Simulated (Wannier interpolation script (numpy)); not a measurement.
# The intrinsic anomalous Hall effect of Fe₄N

Fe₄N, cubic, space group Pm3̄m (No. 221), with a = 3.674 Å. The ferromagnetic state has a spin moment of 9.34 μB a primitive cell. Bands with spin–orbit coupling from PBE in Quantum ESPRESSO were turned into Wannier functions on 4 × 4 × 4 k-points and interpolated to 84 × 84 × 84 for the sum, with Fermi occupations at 300 K. Moments lie along a cube edge. The conductivity is counted along the magnetisation, which points against the majority spins.

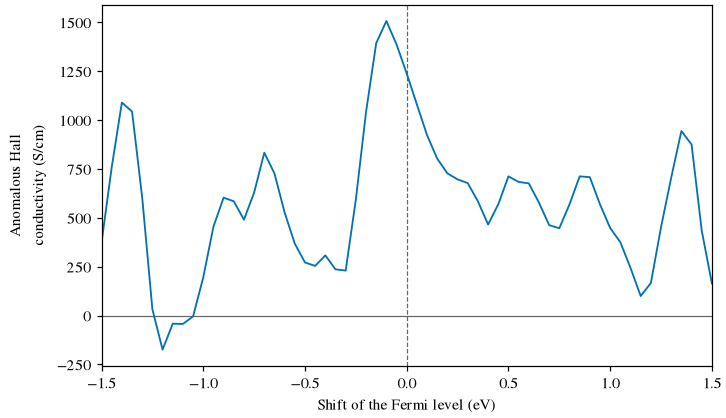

At the Fermi level the anomalous Hall conductivity is 1240 S/cm. It is sensitive to the filling: within 0.1 eV to either side it ranges from 923 to 1510 S/cm. The curve crosses zero at about −1.25 and −1.05 eV. The unnamed code, with its own potentials, gives 1310 S/cm for the same cell. Small kinks in the curve can come from the finite mesh. Shifting the Fermi level leaves the bands as they are, which real doping does only roughly. What impurities add to the effect isn't part of this sum.

Unless a measurement is named, the values are calculated.

Wall times in the study that this comes from, which may hold more runs than are used here (PBE, spin-orbit, Fe4N, 5 atoms, cutoff 1047.6 eV), on shared hosts:

| program | run | k-mesh | hardware | wall time |
| --- | --- | --- | --- | --- |
| Quantum ESPRESSO's pw.x | SCF | 6×6×6 | 8 MPI ranks of Arm Neoverse V1 | 2.5 min |
| Quantum ESPRESSO's pw.x | states at fixed density | 4×4×4 | 8 MPI ranks of Arm Neoverse V1 | 4.8 min |
| Wannier interpolation script | sums over meshes up to 84×84×84 | 4×4×4 | 8 threads of Arm Neoverse V1 | 5.7 min |

Each time is that of one step. Some steps read the files of earlier runs, which need not all be listed here.
